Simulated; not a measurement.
Geometry relaxation, with input and output: Eu2HfTiO6 (part 1 of 2)

- system: Eu2HfTiO6 (Fm-3m, 10 atoms in the cell)
- method: DFT PBE+U, scalar-relativistic, plane waves, PAW, Ueff = 6 eV on Eu f; Ueff = 5 eV on Ti d, spin-polarised

The structure derives from a Materials Project entry. Figures and captions count atoms from 1; the log counts them from 0 in places.

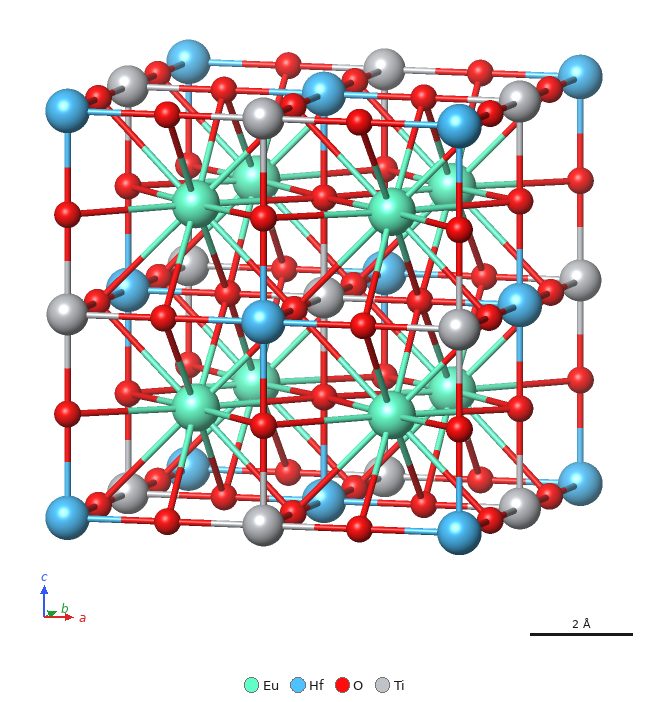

**Figure 1.** The starting structure (ball-and-stick view of the cell 4 times as large as that of the calculation, set on its symmetry axes, seen slightly off an axis). An atom can appear more than once, as a periodic image.

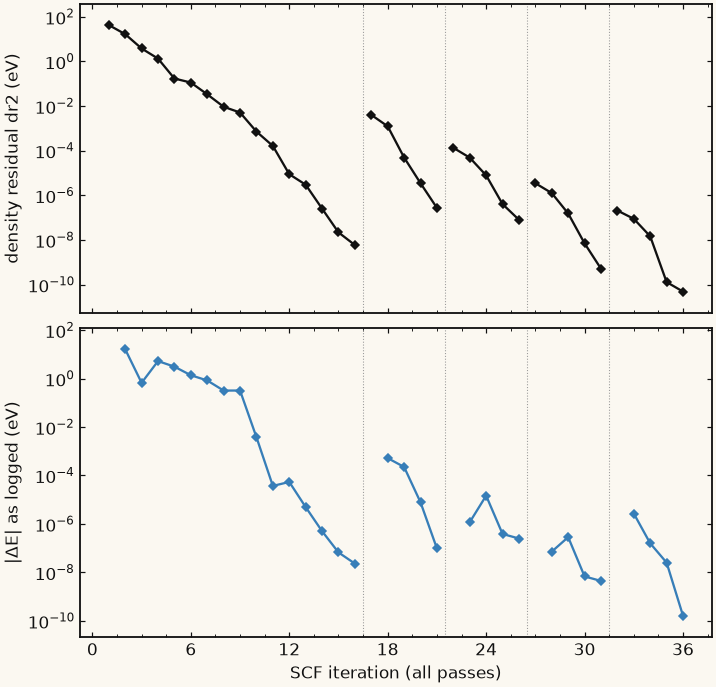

**Figure 2.** Convergence of the self-consistent field: density residual dr2 and size of the energy change against the SCF iteration. The dotted lines part the SCF passes of the relaxation: geometry steps, rejected trials and re-solves on a re-selected basis. The 5 passes take 5 to 16 iterations each, 36 in all.

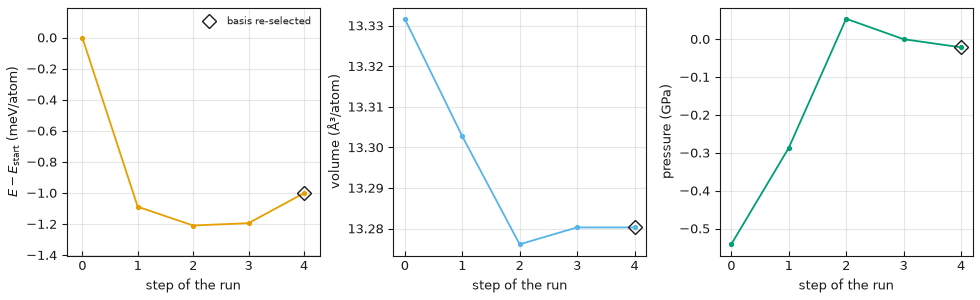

**Figure 3.** Progress of the relaxation, step by step (the first geometry is step 0 here and step 1 in the log). After 3 geometry steps the energy has fallen by 1.2 meV per atom. The largest force component goes from 0.34 to 0.00015 eV/Å. The pressure goes from −0.54 to −0.02 GPa. The largest moves relative to the cell, 0.009 Å, are those of O4, O5, O6, O7, O8 and O9. Eu and Hf and Ti stay in place. Cell: a = b = c 8.109 → 8.099 Å (−0.1 %). Volume −0.4 %. Distances before and after: O4–Ti10 1.987 → 1.976 Å, Hf3–O4 2.067 → 2.073 Å. The space group stays Fm-3m (No. 225). A last SCF at the same geometry on a re-selected plane-wave basis shifts the energy by +0.2 meV per atom. (Atoms are counted from 1 in the order of the input.)

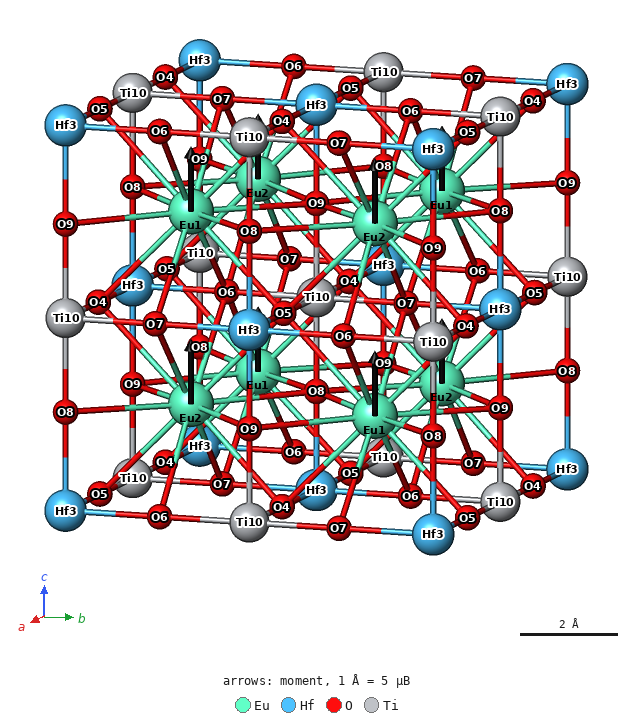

**Figure 4.** Magnetic moments of the sites as black arrows (ball-and-stick view of the cell 4 times as large as that of the calculation, set on its symmetry axes, seen slightly off an axis; atoms are numbered from 1 in the order of the input); small moments hardly show. The run is collinear, so the axis drawn is arbitrary. Site moments: Eu1, Eu2 (6.87 μB). They are counted near the atoms and needn't add up to the moment of the cell.

These pictures come from the run below.

Input
```yaml
crystal:
  lattice:
    - [0.0, 4.05463442, 4.05463442]
    - [4.05463442, 0.0, 4.05463442]
    - [4.05463442, 4.05463442, 0.0]
  atoms:
    - { symbol: Eu, position: [0.25, 0.25, 0.25], spin: 7.56 }
    - { symbol: Eu, position: [0.75, 0.75, 0.75], spin: 7.56 }
    - { symbol: Hf, position: [0.0, 0.0, 0.0] }
    - { symbol: O, position: [0.74507464, 0.25492536, 0.25492536] }
    - { symbol: O, position: [0.25492536, 0.74507464, 0.74507464] }
    - { symbol: O, position: [0.25492536, 0.74507464, 0.25492536] }
    - { symbol: O, position: [0.74507464, 0.25492536, 0.74507464] }
    - { symbol: O, position: [0.25492536, 0.25492536, 0.74507464] }
    - { symbol: O, position: [0.74507464, 0.74507464, 0.25492536] }
    - { symbol: Ti, position: [0.5, 0.5, 0.5] }
basis:
  ecutwfc: 420
kpoints:
  mp_grid: { grid: [6, 6, 6] }
hamiltonian:
  xc: pbe
  hubbard:
    sites:
      - { species: Eu, l: f, u_eff: 6.0 }
      - { species: Ti, l: d, u_eff: 5.0 }
scf:
  occupations: { method: gaussian, width: 0.02 }
  lower_state_search: "off"
output:
  forces: true
  stress: true
  eigenvalues: true
  populations: true
  hubbard: { sites: [{ species: Eu, l: f }] }
magnetization:
  spin_polarized: true
relax:
  adjacent_minimum: "off"
  f_tol: 0.005
  max_steps: 80
  cell: { stress_tol: 0.05 }
```

Launched with:
```bash
dft run input.yaml --threads 8 --pin off --max-ram 14336MiB --backend cpu --events-out ev --progress --plain --runs-dir out
```

Log
```
Eu: projections on atomic orbitals take those of the free atom [Kr 4d10] 4f7 5s2 5p6 5d0 6s2, of charge +0.00 (hamiltonian.pseudopotentials.projection_atoms); the dataset's partial waves leave at most 1.0e-3 of an orbital's norm unspanned inside its sphere
Hf: projections on atomic orbitals take those of the free atom [Kr 4d10] 4f14 5s2 5p6 5d2 6s2, of charge +0.00 (hamiltonian.pseudopotentials.projection_atoms); the dataset's partial waves leave at most 4.9e-5 of an orbital's norm unspanned inside its sphere
O: projections on atomic orbitals take those of the free atom [He] 2s2 2p4, of charge +0.00 (hamiltonian.pseudopotentials.projection_atoms); the dataset's partial waves leave at most 1.9e-8 of an orbital's norm unspanned inside its sphere
Ti: projections on atomic orbitals take those of the free atom [Ne] 3s2 3p6 3d2 4s2, of charge +0.00 (hamiltonian.pseudopotentials.projection_atoms); the dataset's partial waves leave at most 4.1e-7 of an orbital's norm unspanned inside its sphere
Engine: dft, x86_64-unknown-linux-gnu
Pseudopotentials: kind: paw
Pseudopotential: Eu, paw, valence charge 17, recommended cutoff 420 eV (normal), Eu.paw
Pseudopotential: Hf, paw, valence charge 26, recommended cutoff 420 eV (normal), Hf.paw
Pseudopotential: O, paw, valence charge 6, recommended cutoff 420 eV (normal), O.paw
Pseudopotential: Ti, paw, valence charge 12, recommended cutoff 420 eV (normal), Ti.paw
Functional definition: PBE
  parameter kappa = 0.804
  parameter beta = 0.06672455060314922
  exchange = pbe_x(kappa = kappa, mu = beta*pi^2/3)
  correlation = pbe_c(beta = beta)
Crystal: 10 atoms, lattice volume = 133.317 Å³
Basis set: ecut = 420 eV, 2637 PW (Γ), exchange–correlation on 80×80×80 points (8 copies of the dense FFT grid, shifted against one another)
Bands: 74, of which v1, the nominal top of the filled ones, is band 54 counted from 1 (53 counted from 0)
Symmetry: 48 space group operations
Space group: Fm-3m (ITA 225), of the structure as read, at distance tolerance 5.1e-5 Å
Magnetic group: BNS 225.116 (UNI 1618), of the structure as read, at distance tolerance 5.1e-5 Å
k-points: 16 of 216
Non-local potential: Eu, projectors of the file, l = 0: 3, l = 1: 2, l = 2: 2, l = 3: 3
Non-local potential: Hf, projectors of the file, l = 0: 3, l = 1: 2, l = 2: 2, l = 3: 3
Non-local potential: O, projectors of the file, l = 0: 2, l = 1: 2, l = 2: 1
Non-local potential: Ti, projectors of the file, l = 0: 3, l = 1: 2, l = 2: 3, l = 3: 1
PAW form: soft (Blöchl's): semilocal exchange-correlation on the pseudo side does not see the compensation charge
PAW one-centre angular grid: Eu, 590 points (default); XC on 64 Gauss nodes
PAW one-centre angular grid: Hf, 590 points (default); XC on 64 Gauss nodes
PAW one-centre angular grid: O, 110 points (default); XC on 64 Gauss nodes
PAW one-centre angular grid: Ti, 590 points (default); XC on 64 Gauss nodes
Initial density: superposition of atomic densities (chi_scale 0.1, normalization cell, long waves kept (reshape's long-wave potential 0.04 eV rms))
Starting moments: Σ|m| = 15.12 μB on 2 of 10 sites
Initial wavefunctions: pseudopotential atomic-orbital guess
Functional: x = pbe(κ = 0.804, μ = 0.2195149727645171), c = pbe(β = 0.06672455060314922)
SCF iter   1: F=—  HF=-39175.252068 eV  |F-HF|=—  |Δ(HF+E_count)|=         —  Δρ=2.12e-1 (↑2.12e-1 ↓1.91e-1)  dr2=4.23e1  dr2_m=4.58e1  M=13.840 μB ∫|m|=14.134 μB  β_m=1.00  ethr=3.10e-3  ⟨swp⟩=6.3  Hψ=8359  notcnv=0  defer=24
preconditioner: auto → Kerker (q_TF=auto, 2.634 Å⁻¹)  [metal: Δε(μ)=0.009 eV  Ē_g=15.447 eV  σ=0.020 eV  W_gap=0.26  n_scr=50 (ndim 8)  ℏωp=30.2 eV  f_vac=0.000  D(μ)=4.95/eV (n_scr^D=50)]
spin=Collinear: Kerker preconditioning applied to the charge; magnetization (m = ρ↑ − ρ↓) channel mixes plain (no charge-response kernel on spin).
SCF iter   2: F=—  HF=-39159.003592 eV  |F-HF|=—  |Δ(HF+E_count)|=    1.62e1  Δρ=5.61e-2 (↑5.61e-2 ↓4.07e-2)  dr2=1.65e1  dr2_m=1.09e0  M=14.000 μB ∫|m|=14.251 μB  β_m=1.00  ethr=3.10e-3  ⟨swp⟩=3.5  Hψ=6046  notcnv=0  defer=239
preconditioner: auto → Resta (q_TF=auto, 2.634 Å⁻¹)  ε∞=5.2  [insulator: Δε(μ)=0.676 eV  Ē_g=14.670 eV  σ=0.020 eV  W_gap=1.00  n_scr=50 (ndim 8)  ℏωp=30.2 eV  f_vac=0.000  D(μ)=0.00/eV (n_scr^D=0)  ε∞_Penn≈5.2]
spin=Collinear: Resta preconditioning applied to the charge; magnetization (m = ρ↑ − ρ↓) channel mixes plain (no charge-response kernel on spin).
SCF iter   3: F=—  HF=-39159.668593 eV  |F-HF|=—  |Δ(HF+E_count)|=   6.65e-1  Δρ=2.33e-2 (↑2.33e-2 ↓1.69e-2)  dr2=3.77e0  dr2_m=6.83e-2  M=14.000 μB ∫|m|=14.194 μB  β_m=0.30  ethr=3.10e-3  ⟨swp⟩=4.1  Hψ=5814  notcnv=0  defer=231
SCF iter   4: F=—  HF=-39164.922501 eV  |F-HF|=—  |Δ(HF+E_count)|=    5.25e0  Δρ=1.29e-2 (↑1.19e-2 ↓1.29e-2)  dr2=1.33e0  dr2_m=1.52e-2  M=14.000 μB ∫|m|=14.232 μB  β_m=1.00  ethr=3.10e-3  ⟨swp⟩=2.9  Hψ=3665  notcnv=0  defer=227
SCF iter   5: F=—  HF=-39168.016666 eV  |F-HF|=—  |Δ(HF+E_count)|=    3.09e0  Δρ=6.80e-3 (↑6.45e-3 ↓6.80e-3)  dr2=1.70e-1  dr2_m=3.30e-3  M=14.000 μB ∫|m|=14.245 μB  β_m=1.00  ethr=1.23e-3  ⟨swp⟩=4.0  Hψ=6015  notcnv=0  defer=243
SCF iter   6: F=—  HF=-39169.382451 eV  |F-HF|=—  |Δ(HF+E_count)|=    1.37e0  Δρ=5.31e-3 (↑5.18e-3 ↓5.31e-3)  dr2=1.12e-1  dr2_m=3.18e-4  M=14.000 μB ∫|m|=14.238 μB  β_m=1.00  ethr=1.57e-4  ⟨swp⟩=3.3  Hψ=4659  notcnv=0  defer=235
SCF iter   7: F=—  HF=-39170.214418 eV  |F-HF|=—  |Δ(HF+E_count)|=   8.32e-1  Δρ=2.63e-3 (↑2.63e-3 ↓2.29e-3)  dr2=3.33e-2  dr2_m=6.12e-4  M=14.000 μB ∫|m|=14.235 μB  β_m=0.30  ethr=1.04e-4  ⟨swp⟩=3.4  Hψ=4794  notcnv=0  defer=237
Mixer restart at iter 7: flushing history
spin-set hold released at iteration 7 (site moments contracting): the magnetisation degrees of freedom join the quasi-Newton model from the next iteration; the mixer history was flushed
SCF iter   8: F=—  HF=-39170.532151 eV  |F-HF|=—  |Δ(HF+E_count)|=   3.18e-1  Δρ=1.78e-3 (↑1.78e-3 ↓1.70e-3)  dr2=9.21e-3  dr2_m=1.82e-3  M=14.000 μB ∫|m|=14.229 μB  β_m=0.58  ethr=3.08e-5  ⟨swp⟩=3.2  Hψ=4594  notcnv=0  defer=237
SCF iter   9: F=—  HF=-39170.852222 eV  |F-HF|=—  |Δ(HF+E_count)|=   3.20e-1  Δρ=1.31e-3 (↑1.17e-3 ↓1.31e-3)  dr2=5.09e-3  dr2_m=3.97e-4  M=14.000 μB ∫|m|=14.220 μB  β_m=0.57  ethr=8.53e-6  ⟨swp⟩=3.2  Hψ=4610  notcnv=0  defer=237
SCF iter  10: F=—  HF=-39170.856002 eV  |F-HF|=—  |Δ(HF+E_count)|=   3.78e-3  Δρ=7.59e-4 (↑7.59e-4 ↓6.10e-4)  dr2=7.13e-4  dr2_m=3.30e-4  M=14.000 μB ∫|m|=14.217 μB  β_m=0.75  ethr=4.71e-6  ⟨swp⟩=2.6  Hψ=4323  notcnv=0  defer=237
SCF iter  11: F=—  HF=-39170.855965 eV  |F-HF|=—  |Δ(HF+E_count)|=   3.68e-5  Δρ=2.79e-4 (↑2.79e-4 ↓1.76e-4)  dr2=1.62e-4  dr2_m=1.82e-5  M=14.000 μB ∫|m|=14.215 μB  β_m=0.62  ethr=6.60e-7  ⟨swp⟩=2.0  Hψ=4176  notcnv=0  defer=235
SCF iter  12: F=—  HF=-39170.855911 eV  |F-HF|=—  |Δ(HF+E_count)|=   5.38e-5  Δρ=3.82e-5 (↑3.70e-5 ↓3.82e-5)  dr2=8.79e-6  dr2_m=2.69e-7  M=14.000 μB ∫|m|=14.215 μB  β_m=0.73  ethr=1.50e-7  ⟨swp⟩=2.0  Hψ=3507  notcnv=0  defer=235
SCF iter  13: F=—  HF=-39170.855916 eV  |F-HF|=—  |Δ(HF+E_count)|=   4.92e-6  Δρ=2.26e-5 (↑2.25e-5 ↓2.26e-5)  dr2=2.97e-6  dr2_m=1.24e-7  M=14.000 μB ∫|m|=14.215 μB  β_m=0.86  ethr=8.13e-9  ⟨swp⟩=2.4  Hψ=3877  notcnv=0  defer=235
SCF iter  14: F=—  HF=-39170.855917 eV  |F-HF|=—  |Δ(HF+E_count)|=   4.98e-7  Δρ=9.77e-6 (↑9.77e-6 ↓6.07e-6)  dr2=2.52e-7  dr2_m=1.23e-8  M=14.000 μB ∫|m|=14.214 μB  β_m=0.79  ethr=2.75e-9  ⟨swp⟩=2.0  Hψ=3708  notcnv=0  defer=235
SCF iter  15: F=—  HF=-39170.855917 eV  |F-HF|=—  |Δ(HF+E_count)|=   6.61e-8  Δρ=2.36e-6 (↑1.99e-6 ↓2.36e-6)  dr2=2.17e-8  dr2_m=1.59e-9  M=14.000 μB ∫|m|=14.214 μB  β_m=0.69  ethr=9.26e-11  ⟨swp⟩=15.1  Hψ=12880  notcnv=0
SCF iter  16: F=-39170.855917 eV  HF=-39170.855917 eV  |F-HF|=1.02e-8  |Δ(HF+E_count)|=   2.28e-8  Δρ=1.33e-6 (↑8.92e-7 ↓1.33e-6)  dr2=5.88e-9  dr2_m=5.00e-10  M=14.000 μB ∫|m|=14.214 μB  ethr=2.01e-11  ⟨swp⟩=4.3  Hψ=7079  notcnv=0
SCF 1 converged in 16 iterations: F = -39170.855917 eV  dr2 = 5.88e-9
  greatest PAW one-centre occupation: 1.000 electrons in one spin orbital (limit 2), on the Eu atom at site 1 (counted from 0), in its partial waves of l = 0
relax step   1: F+E_penalty+E_count = -39170.85591672 eV  Δ(F+E_penalty+E_count) = +0.000e0 eV  max|allowed force component| = 3.410e-1 eV/Å  Δτ_max = 0.0000 Å  P = -0.542 GPa  Ω = 133.317 Å³  (16 SCF iters, dr2 threshold 1.00e-7 eV, accepted)
Crystal: 10 atoms, lattice volume = 133.028 Å³
Initial density: handed on by an earlier stage of this run
Starting moments: Σ|m| = 15.12 μB on 2 of 10 sites; this step starts from the density that it was given
Initial wavefunctions: those handed on with the density
iter 1 solved again at ethr=3.74e-6 eV; its pass at ethr=3.10e-3 eV (dr2=4.03e-3 eV) is discarded
SCF iter   1: F=—  HF=-39170.867550 eV  |F-HF|=—  |Δ(HF+E_count)|=         —  Δρ=5.96e-4 (↑5.92e-4 ↓5.96e-4)  dr2=3.99e-3  dr2_m=1.04e-4  M=14.000 μB ∫|m|=14.215 μB  β_m=0.30  ethr=3.74e-6  ⟨swp⟩=3.0  Hψ=8511  notcnv=0  defer=23
preconditioner: auto → Resta (q_TF=auto, 2.635 Å⁻¹)  ε∞=5.1  [insulator: Δε(μ)=1.897 eV  Ē_g=15.351 eV  σ=0.020 eV  W_gap=1.00  n_scr=50 (ndim 8)  ℏωp=31.2 eV  f_vac=0.007  D(μ)=0.00/eV (n_scr^D=0)  ε∞_Penn≈5.1]
spin=Collinear: Resta preconditioning applied to the charge; magnetization (m = ρ↑ − ρ↓) channel mixes plain (no charge-response kernel on spin).
SCF iter   2: F=—  HF=-39170.867032 eV  |F-HF|=—  |Δ(HF+E_count)|=   5.18e-4  Δρ=3.60e-4 (↑3.60e-4 ↓3.59e-4)  dr2=1.23e-3  dr2_m=5.64e-5  M=14.000 μB ∫|m|=14.215 μB  β_m=0.47  ethr=3.69e-6  ⟨swp⟩=2.4  Hψ=2797  notcnv=0  defer=5
SCF iter   3: F=—  HF=-39170.866809 eV  |F-HF|=—  |Δ(HF+E_count)|=   2.23e-4  Δρ=1.20e-4 (↑1.20e-4 ↓1.17e-4)  dr2=4.91e-5  dr2_m=7.12e-6  M=14.000 μB ∫|m|=14.214 μB  β_m=0.56  ethr=1.14e-6  ⟨swp⟩=2.2  Hψ=3047  notcnv=0  defer=2
SCF iter   4: F=—  HF=-39170.866802 eV  |F-HF|=—  |Δ(HF+E_count)|=   7.76e-6  Δρ=3.49e-5 (↑3.49e-5 ↓3.35e-5)  dr2=3.47e-6  dr2_m=4.19e-7  M=14.000 μB ∫|m|=14.214 μB  β_m=0.57  ethr=4.55e-8  ⟨swp⟩=2.1  Hψ=3954  notcnv=0  defer=1
SCF iter   5: F=-39170.866802 eV  HF=-39170.866802 eV  |F-HF|=5.26e-8  |Δ(HF+E_count)|=   9.66e-8  Δρ=1.09e-5 (↑9.93e-6 ↓1.09e-5)  dr2=2.72e-7  dr2_m=3.23e-8  M=14.000 μB ∫|m|=14.214 μB  ethr=9.26e-10  ⟨swp⟩=13.1  Hψ=13885  notcnv=0
SCF 2 converged in 5 iterations: F = -39170.866802 eV  dr2 = 2.72e-7
relax step   2: F+E_penalty+E_count = -39170.86680169 eV  Δ(F+E_penalty+E_count) = -1.088e-2 eV  max|allowed force component| = 2.895e-3 eV/Å  Δτ_max = 0.0087 Å  P = -0.287 GPa  Ω = 133.028 Å³  energy of the carried Pulay correction = +1.096e-3 eV  (5 SCF iters, dr2 threshold 1.00e-6 eV, accepted)
Crystal: 10 atoms, lattice volume = 132.761 Å³
iter 1 solved again at ethr=1.45e-7 eV; its pass at ethr=3.10e-3 eV (dr2=1.56e-4 eV) is discarded
SCF iter   1: F=—  HF=-39170.867995 eV  |F-HF|=—  |Δ(HF+E_count)|=         —  Δρ=3.23e-4 (↑3.23e-4 ↓2.84e-4)  dr2=1.34e-4  dr2_m=9.01e-5  M=14.000 μB ∫|m|=14.214 μB  β_m=0.30  ethr=1.45e-7  ⟨swp⟩=2.6  Hψ=9607  notcnv=0
preconditioner: auto → Resta (q_TF=auto, 2.636 Å⁻¹)  ε∞=5.1  [insulator: Δε(μ)=1.912 eV  Ē_g=15.375 eV  σ=0.020 eV  W_gap=1.00  n_scr=50 (ndim 8)  ℏωp=31.2 eV  f_vac=0.007  D(μ)=0.00/eV (n_scr^D=0)  ε∞_Penn≈5.1]
spin=Collinear: Resta preconditioning applied to the charge; magnetization (m = ρ↑ − ρ↓) channel mixes plain (no charge-response kernel on spin).
SCF iter   2: F=—  HF=-39170.867996 eV  |F-HF|=—  |Δ(HF+E_count)|=   1.17e-6  Δρ=2.26e-4 (↑2.26e-4 ↓1.97e-4)  dr2=4.84e-5  dr2_m=4.80e-5  M=14.000 μB ∫|m|=14.214 μB  β_m=0.56  ethr=1.24e-7  ⟨swp⟩=1.1  Hψ=2461  notcnv=0
SCF iter   3: F=—  HF=-39170.868011 eV  |F-HF|=—  |Δ(HF+E_count)|=   1.46e-5  Δρ=6.22e-5 (↑6.22e-5 ↓5.80e-5)  dr2=7.79e-6  dr2_m=2.91e-6  M=14.000 μB ∫|m|=14.214 μB  β_m=0.56  ethr=4.48e-8  ⟨swp⟩=2.0  Hψ=3489  notcnv=0
SCF iter   4: F=—  HF=-39170.868011 eV  |F-HF|=—  |Δ(HF+E_count)|=   3.83e-7  Δρ=1.00e-5 (↑8.93e-6 ↓1.00e-5)  dr2=4.02e-7  dr2_m=2.33e-8  M=14.000 μB ∫|m|=14.214 μB  β_m=0.78  ethr=7.22e-9  ⟨swp⟩=2.0  Hψ=3888  notcnv=0
SCF iter   5: F=-39170.868011 eV  HF=-39170.868011 eV  |F-HF|=8.31e-8  |Δ(HF+E_count)|=   2.48e-7  Δρ=4.54e-6 (↑4.54e-6 ↓3.36e-6)  dr2=7.97e-8  dr2_m=1.71e-9  M=14.000 μB ∫|m|=14.214 μB  ethr=1.91e-10  ⟨swp⟩=14.6  Hψ=13952  notcnv=0
SCF 3 converged in 5 iterations: F = -39170.868011 eV  dr2 = 7.97e-8
relax step   3: F+E_penalty+E_count = -39170.86801111 eV  Δ(F+E_penalty+E_count) = -1.209e-3 eV  max|allowed force component| = 9.199e-4 eV/Å  Δτ_max = 0.0001 Å  P = +0.054 GPa  Ω = 132.761 Å³  energy of the carried Pulay correction = +2.109e-3 eV  (5 SCF iters, dr2 threshold 2.06e-7 eV, accepted)
Crystal: 10 atoms, lattice volume = 132.803 Å³
iter 1 solved again at ethr=3.72e-9 eV; its pass at ethr=3.10e-3 eV (dr2=4.02e-6 eV) is discarded
```

Cost: the PBE+U cell relaxation behind this (10 atoms in its input) took 14 s of wall time on 8 threads of Intel Xeon Platinum 8488C (Sapphire Rapids), with a peak memory of 1.1 GiB. The host was shared, and the program was a development build.
